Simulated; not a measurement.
# Foreign atoms in SiC: formation energies and levels

Foreign atoms in SiC (P6₃mc): Sc on a Si site (Sc_Si); Sb on a Si site (Sb_Si); Al on a Si site (Al_Si); Pt on a Si site (Pt_Si); Li on a Si site (Li_Si); Ni on a Si site (Ni_Si). All were run with r²SCAN. Each line is the lowest formation energy of one defect, its slope the charge, its dots the transition levels. Chemical potentials are those of the pure elements.

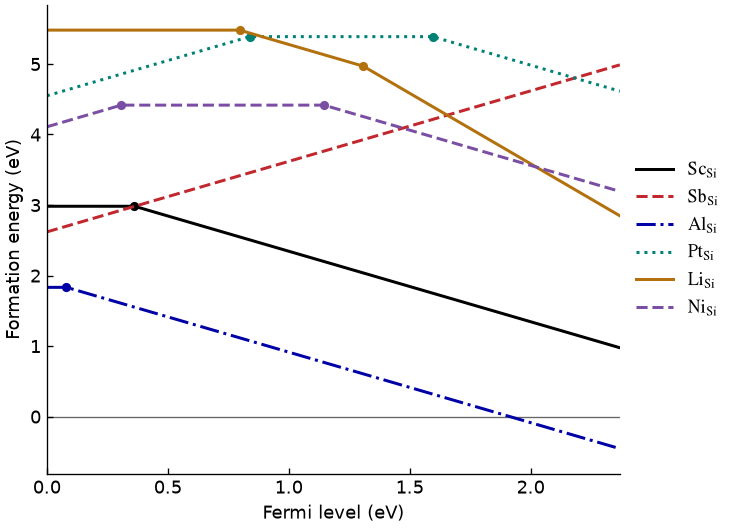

Sb_Si is a donor for every position of the Fermi level in the gap. Al_Si, Sc_Si and Li_Si are acceptors with their level in the gap; Al_Si has the shallowest, 0.08 eV above the valence edge. Pt_Si and Ni_Si can act either way, depending on the Fermi level.

| defect | charge states | transition levels above the valence edge (eV) |
| --- | --- | --- |
| Sc_Si | 0 to −1 | 0/−1 at 0.36 |
| Sb_Si | +1 to 0 | none, +1 throughout |
| Al_Si | 0 to −1 | 0/−1 at 0.08 |
| Pt_Si | +1 to −1 | +1/0 at 0.84 and 0/−1 at 1.60 |
| Li_Si | +1 to −2 | 0/−1 at 0.80 and −1/−2 at 1.31 |
| Ni_Si | +1 to −1 | +1/0 at 0.31 and 0/−1 at 1.15 |

Charged states carry finite-size corrections of up to 0.89 eV. Levels within about 0.2 eV of a band edge can't be told from shallow ones in a cell of 108 atoms. The gap is 2.37 eV in r²SCAN, as a rule still less than the measured one. Compounds of the foreign elements can set lower chemical potentials, which raises each defect's energy by an amount of its own and leaves its levels alone; so compare slopes and levels rather than heights.

Values given without a source come from calculations.

Wall times in the study that this comes from, which may hold more runs than are used here, on shared hosts:

| run | level | formula | atoms | charge | k-mesh | cutoff | hardware | runs | wall time |
| --- | --- | --- | --- | --- | --- | --- | --- | --- | --- |
| relaxation of atoms | r2SCAN | various | 108 | -1 to +1 | 1×1×1 | 500 eV | 4 threads of Arm Neoverse V1 | 9 | 2.9 to 6.2 min each |
| relaxation of atoms | r2SCAN, spin-polarised | various | 108 | -2 to +1 | 1×1×1 | 500 eV | 4 threads of Arm Neoverse V1 | 15 | 8.2 to 16 min each |
| relaxation of atoms and bands | r2SCAN | SiC | 12 | 0 | 3×3×1 | 500 eV | 4 threads of Arm Neoverse V1 | 5 | 65 to 78 s each |
| SCF, from a saved state | r2SCAN | various | 108 | -1 to +1 | 2×2×2 | 500 eV | 4 threads of Arm Neoverse V1 | 11 | 3.5 to 4.8 min each |
| SCF, from a saved state | r2SCAN, spin-polarised | various | 108 | 0 | 2×2×2 | 500 eV | 4 threads of Arm Neoverse V1 | 15 | 8.6 to 45 min each |
| SCF and fields at the nuclei, from a saved state | r2SCAN, spin-polarised | various | 108 | -2 to +1 | 2×2×2 | 500 eV | 4 threads of Arm Neoverse V1 | 15 | 8.2 to 14 min each |
| SCF and bands | r2SCAN | SiC | 12 | 0 | 6×6×2 | 500 eV | 4 threads of Arm Neoverse V1 | 5 | 65 to 75 s each |
| place-levels (post-processing) | r2SCAN | various | 108 | 0 | – | – | 4 threads of Arm Neoverse V1 | 5 | 0.58 to 1.1 s each |
| relaxation of atoms | r2SCAN, spin-polarised | Si53NiC54 | 108 | -1 to +1 | 1×1×1 | 500 eV | 4 threads of Intel Xeon 6975P-C (Granite Rapids) | 3 | 5.7 to 7.7 min each |
| relaxation of atoms | r2SCAN | Si53NiC54 | 108 | 0 | 1×1×1 | 500 eV | 4 threads of Intel Xeon 6975P-C (Granite Rapids) | 1 | 3 min |
| relaxation of atoms and bands | r2SCAN | SiC | 12 | 0 | 3×3×1 | 500 eV | 4 threads of Intel Xeon 6975P-C (Granite Rapids) | 1 | 46 s |
| SCF and fields at the nuclei, from a saved state | r2SCAN, spin-polarised | Si53NiC54 | 108 | -1 to +1 | 2×2×2 | 500 eV | 4 threads of Intel Xeon 6975P-C (Granite Rapids) | 3 | 6.1 to 8.7 min each |
| SCF, from a saved state | r2SCAN | Si53NiC54 | 108 | 0 | 2×2×2 | 500 eV | 4 threads of Intel Xeon 6975P-C (Granite Rapids) | 3 | 1.9 to 2.9 min each |
| SCF and bands | r2SCAN | SiC | 12 | 0 | 6×6×2 | 500 eV | 4 threads of Intel Xeon 6975P-C (Granite Rapids) | 1 | 46 s |
| place-levels (post-processing) | r2SCAN | Si53NiC54 | 108 | 0 | – | – | 4 threads of Intel Xeon 6975P-C (Granite Rapids) | 1 | 0.55 s |

Each time is that of one step. Some steps read the files of earlier runs, which need not all be listed here.
